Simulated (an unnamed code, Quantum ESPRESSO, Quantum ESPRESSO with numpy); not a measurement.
# KI: band edges in two programs, part 3 of 4

Aim: do two plane-wave programs agree on the gap, masses and deformation potentials of KI?

Quantum ESPRESSO 7.5 and the unnamed code; DFT LDA, scalar-relativistic, plane waves, PseudoDojo norm-conserving pseudopotentials.

So far, electron density-of-states mass at 300 K (m_e): step 5 (transport from the interpolated bands, Quantum ESPRESSO) 0.267. Also gap on the ground-state mesh (eV): step 2 (ground state, Quantum ESPRESSO) 3.32.

### 6. Deformation potentials, Quantum ESPRESSO

Levels of different cells share no zero. Differences between bands need none; single edges are taken against the potential at the nuclei and a deep semicore band.

This step gave:

```
bulk modulus                            : 19.5 GPa
conduction volume potential             : -2.875 eV, from the deepest semicore band
valence volume potential                : 0.246 eV, from the deepest semicore band
C11                                     : 44.9 GPa
C12                                     : 6.8 GPa
C44                                     : 5.8 GPa
effective acoustic potentials           : 2.88 eV, electrons, as the scattering model takes them: the volume part, with a shear part where a uniaxial potential or b and d were obtained; below cubic symmetry the r.m.s. over the strain directions that were run, each counted once
volume deformation potential of the gap : -3.121 eV, dE_gap/dlnV
pressure coefficient of the gap         : 159.6 meV/GPa
```

Central differences at +-0.01; hydro per unit volume strain; trig: xy = yz = xz; mean over a degenerate set; potential at the nuclei: smooth potential under a Gaussian of 0.2 Å, mean over atoms; neither reference gives absolute potentials. Deformation, by row:

| strain | band | point | kx (Å⁻¹) | ky (Å⁻¹) | kz (Å⁻¹) | dE/d(strain), from the electrostatic potential at the nuclei (eV) | the same from the deepest semicore band (eV) | lowest branch less the mean (eV) | highest branch less the mean (eV) |
| --- | --- | --- | --- | --- | --- | --- | --- | --- | --- |
| hydro | conduction | Γ | 0 | 0 | 0 | -3.575 | -2.875 | - | - |
| hydro | conduction | M | 0 | -0.762 | -0.762 | 0.934 | 1.633 | - | - |
| hydro | valence | M | 0 | -0.762 | -0.762 | -0.454 | 0.246 | - | - |
| zz | conduction | Γ | 0 | 0 | 0 | -3.561 | -2.86 | - | - |
| zz | conduction | M | 0 | -0.762 | -0.762 | 0.268 | 0.969 | - | - |
| zz | conduction | M | -0.762 | -0.762 | 0 | 2.261 | 2.962 | - | - |
| zz | valence | M | 0 | -0.762 | -0.762 | 1.58 | 2.281 | - | - |
| zz | valence | M | -0.762 | -0.762 | 0 | -4.527 | -3.826 | - | - |
| trig | conduction | Γ | 0 | 0 | 0 | 0.019 | 0.019 | - | - |
| trig | conduction | M | 0 | -0.762 | -0.762 | -0.006 | -0.006 | - | - |
| trig | valence | M | 0 | -0.762 | -0.762 | -0.001 | -0.002 | - | - |

One per cent more volume, by uniform scaling, moves the gap of 3.32 eV by -31 meV.

### 7. Zone-centre phonons and dielectric response, Quantum ESPRESSO

Polar scattering is set by the two dielectric constants and the longitudinal optical modes, which linear response at the zone centre gives.

This step: DFT LDA, scalar-relativistic, plane waves, PseudoDojo norm-conserving pseudopotentials (Quantum ESPRESSO 7.5).

ph.in reads:

```
phonons
&inputph
   prefix = 'x'
   outdir = './tmp'
   fildyn = 'g.dyn'
   tr2_ph = 1.0d-16
   epsil = .true.
/
0.000000000 0.000000000 0.000000000
```

scf.in reads:

```
&control
   calculation = 'scf'
   prefix = 'x'
   outdir = './tmp'
   pseudo_dir = './pseudo'
   tprnfor = .true.
   tstress = .true.
/
&system
   ibrav = 0
   nat = 2
   ntyp = 2
   ecutwfc = 72.0
   occupations = 'fixed'
   nbnd = 10
/
&electrons
   conv_thr = 1.0d-12
   mixing_beta = 0.7
   electron_maxstep = 100
/
ATOMIC_SPECIES
 K      39.0983  K.upf
 I     126.9045  I.upf
CELL_PARAMETERS angstrom
     4.120998031    0.000000000    0.000000000
     0.000000000    4.120998031    0.000000000
     0.000000000    0.000000000    4.120998031
ATOMIC_POSITIONS crystal
 K      0.000000000   0.000000000   0.000000000
 I      0.500000000   0.500000000   0.500000000
K_POINTS automatic
 6 6 6 0 0 0
```

Run with:

```console
OMP_NUM_THREADS=1 mpirun -n 4 ph.x -nk 4 -in ph.in > ph.out
```

Log:

```text
[banner, memory and clock lines left out]
Program PHONON v.7.5

     ./tmp/x.save/

     IMPORTANT: XC functional enforced from input :
     Exchange-correlation= PW
                           (   1   4   0   0   0   0   0)
     Any further DFT definition will be discarded
     Please, verify this is what you really want

     G-vector sticks info

     Reading collected, re-writing distributed wavefunctions in ./tmp/

     Number and degeneracy of irreps per q-point
       N         xq(1)         xq(2)         xq(3)   N irreps
       1   0.000000000   0.000000000   0.000000000       2
        3   3

     Calculation of q =    0.0000000   0.0000000   0.0000000

     phonons

     bravais-lattice index     =            0
     lattice parameter (alat)  =       7.7876  a.u.
     unit-cell volume          =     472.2846 (a.u.)^3
     number of atoms/cell      =            2
     number of atomic types    =            2
     kinetic-energy cut-off    =      72.0000  Ry
     charge density cut-off    =     288.0000  Ry
     convergence threshold     =      1.0E-16
     beta                      =       0.7000
     number of iterations used =            4
     Exchange-correlation= PW
                           (   1   4   0   0   0   0   0)

     celldm(1)=    7.78756  celldm(2)=    0.00000  celldm(3)=    0.00000
     celldm(4)=    0.00000  celldm(5)=    0.00000  celldm(6)=    0.00000

     crystal axes: (cart. coord. in units of alat)
               a(1) = (  1.0000  0.0000  0.0000 )
               a(2) = (  0.0000  1.0000  0.0000 )
               a(3) = (  0.0000  0.0000  1.0000 )

     reciprocal axes: (cart. coord. in units 2 pi/alat)
               b(1) = (  1.0000  0.0000  0.0000 )
               b(2) = (  0.0000  1.0000  0.0000 )
               b(3) = (  0.0000  0.0000  1.0000 )

     Atoms inside the unit cell:

     Cartesian axes

     site n.  atom      mass           positions (alat units)
        1  K      39.0983   tau(    1) = (    0.00000    0.00000    0.00000  )
        2  I     126.9045   tau(    2) = (    0.50000    0.50000    0.50000  )

     Computing dynamical matrix for
                    q = (   0.0000000   0.0000000   0.0000000 )

     49 Sym.Ops. (with q -> -q+G )

     G cutoff =  442.4206  (  39007 G-vectors)     FFT grid: ( 45, 45, 45)
     number of k points=    20
                       cart. coord. in units 2pi/alat
        k(    1) = (   0.0000000   0.0000000   0.0000000), wk =   0.0092593
        k(    2) = (   0.0000000   0.0000000   0.1666667), wk =   0.0555556
        k(    3) = (   0.0000000   0.0000000   0.3333333), wk =   0.0555556
        k(    4) = (   0.0000000   0.0000000  -0.5000000), wk =   0.0277778
        k(    5) = (   0.0000000   0.1666667   0.1666667), wk =   0.1111111
        k(    6) = (   0.0000000   0.1666667   0.3333333), wk =   0.2222222
        k(    7) = (   0.0000000   0.1666667  -0.5000000), wk =   0.1111111
        k(    8) = (   0.0000000   0.3333333   0.3333333), wk =   0.1111111
        k(    9) = (   0.0000000   0.3333333  -0.5000000), wk =   0.1111111
        k(   10) = (   0.0000000  -0.5000000  -0.5000000), wk =   0.0277778
        k(   11) = (   0.1666667   0.1666667   0.1666667), wk =   0.0740741
        k(   12) = (   0.1666667   0.1666667   0.3333333), wk =   0.2222222
        k(   13) = (   0.1666667   0.1666667  -0.5000000), wk =   0.1111111
        k(   14) = (   0.1666667   0.3333333   0.3333333), wk =   0.2222222
        k(   15) = (   0.1666667   0.3333333  -0.5000000), wk =   0.2222222
        k(   16) = (   0.1666667  -0.5000000  -0.5000000), wk =   0.0555556
        k(   17) = (   0.3333333   0.3333333   0.3333333), wk =   0.0740741
        k(   18) = (   0.3333333   0.3333333  -0.5000000), wk =   0.1111111
        k(   19) = (   0.3333333  -0.5000000  -0.5000000), wk =   0.0555556
        k(   20) = (  -0.5000000  -0.5000000  -0.5000000), wk =   0.0092593

     PseudoPot. # 1 for K  read from file:
     ./pseudo/K.upf
     Pseudo is Norm-conserving + core correction, Zval =  9.0
     Using radial grid of 2170 points,  6 beta functions with:
                l(1) =   0
                l(2) =   0
                l(3) =   1
                l(4) =   1
                l(5) =   2
                l(6) =   2

     PseudoPot. # 2 for I  read from file:
     ./pseudo/I.upf
     Pseudo is Norm-conserving + core correction, Zval =  7.0
     Using radial grid of 1182 points,  6 beta functions with:
                l(1) =   0
                l(2) =   0
                l(3) =   1
                l(4) =   1
                l(5) =   2
                l(6) =   2

     Mode symmetry, O_h (m-3m)  point group:

     Electric field:
     Dielectric constant
     Born effective charges as d Force / d E

     Atomic displacements:
     There are    2 irreducible representations

     Representation     1      3 modes -  To be done

     Representation     2      3 modes -  To be done

     Alpha used in Ewald sum =   2.8000

     Electric Fields Calculation

      thresh= 1.000E-02 alpha_mix =  0.700 |ddv_scf|^2 =  2.333E-07

      thresh= 4.830E-05 alpha_mix =  0.700 |ddv_scf|^2 =  2.765E-08

      thresh= 1.663E-05 alpha_mix =  0.700 |ddv_scf|^2 =  1.728E-10

      thresh= 1.315E-06 alpha_mix =  0.700 |ddv_scf|^2 =  2.046E-11

      thresh= 4.523E-07 alpha_mix =  0.700 |ddv_scf|^2 =  2.741E-13

      thresh= 5.236E-08 alpha_mix =  0.700 |ddv_scf|^2 =  1.116E-15

      thresh= 3.340E-09 alpha_mix =  0.700 |ddv_scf|^2 =  6.563E-17

     End of electric fields calculation

          Dielectric constant in cartesian axis

          (       3.631851611       0.000000000       0.000000000 )
          (       0.000000000       3.631851611       0.000000000 )
          (       0.000000000       0.000000000       3.631851611 )

          Effective charges (d Force / dE) in cartesian axis without acoustic sum rule applied (asr)

           atom    1  K     Mean Z*:        1.22787
      Ex  (        1.22787        0.00000        0.00000 )
      Ey  (        0.00000        1.22787        0.00000 )
      Ez  (        0.00000        0.00000        1.22787 )
           atom    2  I     Mean Z*:       -1.25113
      Ex  (       -1.25113        0.00000        0.00000 )
      Ey  (        0.00000       -1.25113        0.00000 )
      Ez  (        0.00000        0.00000       -1.25113 )

          Effective charges Sum: Mean:       -0.02326
             -0.02326        0.00000        0.00000
              0.00000       -0.02326        0.00000
              0.00000        0.00000       -0.02326

          Effective charges (d Force / dE) in cartesian axis with asr applied:
           atom    1  K     Mean Z*:        1.23950
      E*x (        1.23950        0.00000        0.00000 )
      E*y (        0.00000        1.23950        0.00000 )
      E*z (        0.00000        0.00000        1.23950 )
           atom    2  I     Mean Z*:       -1.23950
      E*x (       -1.23950        0.00000        0.00000 )
      E*y (        0.00000       -1.23950        0.00000 )
      E*z (        0.00000        0.00000       -1.23950 )

     Representation #   1 modes #   1   2   3

     Self-consistent Calculation

      thresh= 1.000E-02 alpha_mix =  0.700 |ddv_scf|^2 =  7.832E-08

      thresh= 2.799E-05 alpha_mix =  0.700 |ddv_scf|^2 =  1.170E-08

      thresh= 1.082E-05 alpha_mix =  0.700 |ddv_scf|^2 =  1.090E-10

      thresh= 1.044E-06 alpha_mix =  0.700 |ddv_scf|^2 =  6.136E-12

      thresh= 2.477E-07 alpha_mix =  0.700 |ddv_scf|^2 =  1.039E-13

      thresh= 3.223E-08 alpha_mix =  0.700 |ddv_scf|^2 =  2.270E-16

      thresh= 1.507E-09 alpha_mix =  0.700 |ddv_scf|^2 =  1.910E-17

     End of self-consistent calculation

     Convergence has been achieved

     Representation #   2 modes #   4   5   6

     Self-consistent Calculation

      thresh= 1.000E-02 alpha_mix =  0.700 |ddv_scf|^2 =  5.389E-07

      thresh= 7.341E-05 alpha_mix =  0.700 |ddv_scf|^2 =  1.148E-07

      thresh= 3.389E-05 alpha_mix =  0.700 |ddv_scf|^2 =  6.273E-10

      thresh= 2.505E-06 alpha_mix =  0.700 |ddv_scf|^2 =  2.300E-11

      thresh= 4.796E-07 alpha_mix =  0.700 |ddv_scf|^2 =  4.594E-13

      thresh= 6.778E-08 alpha_mix =  0.700 |ddv_scf|^2 =  1.464E-15

      thresh= 3.826E-09 alpha_mix =  0.700 |ddv_scf|^2 =  3.972E-17

     End of self-consistent calculation

     Convergence has been achieved

     Number of q in the star =    1
     List of q in the star:
          1   0.000000000   0.000000000   0.000000000

          Dielectric constant in cartesian axis

          (       3.631851611       0.000000000       0.000000000 )
          (       0.000000000       3.631851611       0.000000000 )
          (       0.000000000       0.000000000       3.631851611 )

          Effective charges (d Force / dE) in cartesian axis without acoustic sum rule applied (asr)

           atom    1  K     Mean Z*:        1.22787
      Ex  (        1.22787        0.00000        0.00000 )
      Ey  (        0.00000        1.22787        0.00000 )
      Ez  (        0.00000        0.00000        1.22787 )
           atom    2  I     Mean Z*:       -1.25113
      Ex  (       -1.25113        0.00000        0.00000 )
      Ey  (        0.00000       -1.25113        0.00000 )
      Ez  (        0.00000        0.00000       -1.25113 )

          Effective charges Sum: Mean:       -0.02326
             -0.02326        0.00000        0.00000
              0.00000       -0.02326        0.00000
              0.00000        0.00000       -0.02326

          Effective charges (d Force / dE) in cartesian axis with asr applied:
           atom    1  K     Mean Z*:        1.23950
      E*x (        1.23950        0.00000        0.00000 )
      E*y (        0.00000        1.23950        0.00000 )
      E*z (        0.00000        0.00000        1.23950 )
           atom    2  I     Mean Z*:       -1.23950
      E*x (       -1.23950        0.00000        0.00000 )
      E*y (        0.00000       -1.23950        0.00000 )
      E*z (        0.00000        0.00000       -1.23950 )

     Diagonalizing the dynamical matrix

     q = (    0.000000000   0.000000000   0.000000000 )

 **************************************************************************
     freq (    1) =       0.089024 [THz] =       2.969530 [cm-1]
     freq (    2) =       0.089024 [THz] =       2.969530 [cm-1]
     freq (    3) =       0.089024 [THz] =       2.969530 [cm-1]
     freq (    4) =       2.635843 [THz] =      87.922273 [cm-1]
     freq (    5) =       2.635843 [THz] =      87.922273 [cm-1]
     freq (    6) =       2.635843 [THz] =      87.922273 [cm-1]
 **************************************************************************

     Mode symmetry, O_h (m-3m)  point group:

     freq (   1-   3) =          3.0  [cm-1]   --> T_1u G_15  G_4- I
     freq (   4-   6) =         87.9  [cm-1]   --> T_1u G_15  G_4- I
```

This step gave:

- Γ frequencies: 2.97, 2.97, 2.97, 87.92, 87.92, 87.92 cm⁻¹ (negative: imaginary), no sum rule, no LO-TO term
- Γ symmetry: T_1u G_15 G_4- I, T_1u G_15 G_4- I, T_1u G_15 G_4- I, T_1u G_15 G_4- I, T_1u G_15 G_4- I, T_1u G_15 G_4- I

ε∞:

```
3.63 0.00 0.00
0.00 3.63 0.00
0.00 0.00 3.63
```

Born charge (rows field, columns displacement), before the sum rule (e), principal values of the symmetric part by kind of site:

| atom | atoms with these values | low | middle | high | mean |
| --- | --- | --- | --- | --- | --- |
| K1 | 1 | 1.23 | 1.23 | 1.23 | 1.23 |
| I2 | 1 | -1.25 | -1.25 | -1.25 | -1.25 |

In full for I2:

```
-1.25  0.00  0.00
 0.00 -1.25  0.00
 0.00  0.00 -1.25
```

Normalised displacements of the dynamical-matrix file; no sum rule. Modes at Γ, with each element's share of the kinetic energy:

| mode | frequency (cm⁻¹) | symmetry | K % | I % |
| --- | --- | --- | --- | --- |
| 1 | 3.0 | T_1u G_15 G_4- I | 24 | 76 |
| 2 | 3.0 | T_1u G_15 G_4- I | 24 | 76 |
| 3 | 3.0 | T_1u G_15 G_4- I | 24 | 76 |
| 4 | 87.9 | T_1u G_15 G_4- I | 76 | 24 |
| 5 | 87.9 | T_1u G_15 G_4- I | 76 | 24 |
| 6 | 87.9 | T_1u G_15 G_4- I | 76 | 24 |

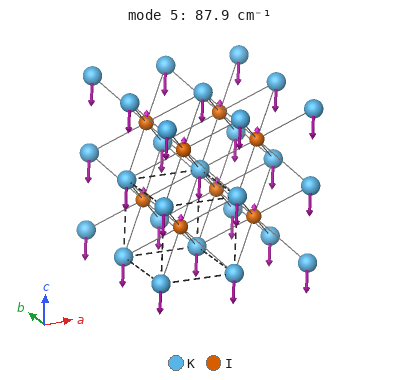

Displacement patterns of mode 5 at Γ; arrows are exaggerated. 2×2×2 cells are drawn. Some periodic images of atoms are drawn too.

### 8. Modes, infrared intensities and the static constant, Quantum ESPRESSO

The dynamical matrix is diagonalised with the sum rule, and the modes' dipoles give the ionic part of the static constant.

dynmat.in reads:

```
&input
   fildyn = 'g.dyn'
   asr = 'simple'
   fileig = 'dynmat.eig'
   lperm = .true.
/
```

Run with:

```console
dynmat.x -in dynmat.in > dynmat.out
```

Log:

```text
[banner, memory and clock lines left out]
Program DYNMAT v.7.5

     Reading Dynamical Matrix from file g.dyn
     ...Force constants read
     ...epsilon and Z* read
     A direction for q was not specified:TO-LO splitting will be absent

     Polarizability (A^3 units)
     multiply by 0.532684 for Clausius-Mossotti correction
        14.657461    0.000000    0.000000
         0.000000   14.657461    0.000000
         0.000000    0.000000   14.657461

     IR activities are in (D/A)^2/amu units

# mode   [cm-1]    [THz]      IR
    1     -0.00   -0.0000    0.0000
    2     -0.00   -0.0000    0.0000
    3     -0.00   -0.0000    0.0000
    4     87.87    2.6343    1.1859
    5     87.87    2.6343    1.1859
    6     87.87    2.6343    1.1859

Electronic dielectric permittivity tensor (relative, adimensional)
         3.631852    0.000000    0.000000
         0.000000    3.631852    0.000000
         0.000000    0.000000    3.631852

 ... with zone-center polar mode contributions
         8.312512    0.000000   -0.000000
         0.000000    8.312512   -0.000000
        -0.000000   -0.000000    8.312512
```

Numbers from this step:

```
frequencies : 0, 0, 0, 87.87, 87.87, 87.87 cm⁻¹
```

Unit eigenvectors of the mass-weighted matrix after the sum rule; no LO-TO term. The modes at Γ (shares of kinetic energy by element, %):

| mode | frequency (cm⁻¹) | symmetry | K % | I % |
| --- | --- | --- | --- | --- |
| 1 | 0.0 | T_1u G_15 G_4- I | 24 | 76 |
| 2 | 0.0 | T_1u G_15 G_4- I | 24 | 76 |
| 3 | 0.0 | T_1u G_15 G_4- I | 24 | 76 |
| 4 | 87.9 | T_1u G_15 G_4- I | 76 | 24 |
| 5 | 87.9 | T_1u G_15 G_4- I | 76 | 24 |
| 6 | 87.9 | T_1u G_15 G_4- I | 76 | 24 |

Each mode apart, no LO-TO term. Infrared lines, with heights relative to the strongest:

| position (cm⁻¹) | lines merged | label | IR intensity, relative |
| --- | --- | --- | --- |
| 88 | 3 | T_1u G_15 G_4- I | 100 |

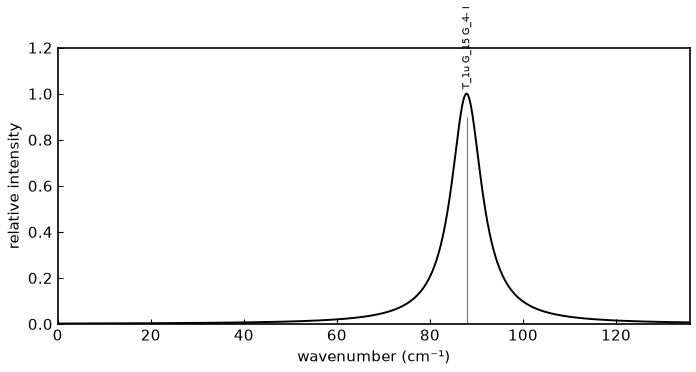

The infrared spectrum, broadened with Lorentzians of width 8 cm⁻¹; bars mark the lines.

ε₀ (ions relaxed, fixed cell):

```
8.31 0.00 0.00
0.00 8.31 0.00
0.00 0.00 8.31
```

(Continued in part 4 of 4.)

[Launcher and loader lines and one remark on files are left out of these logs.]

[Logs are printed without paths, hosts, clocks, repeated set-up lines and the standing remarks that a program may print on its own settings, such as how far it seeks lower states.]

[Hosts, paths, dates, database ids (printed as entryN), source tags and the programs' standing remarks are cut or masked in the printed files.]
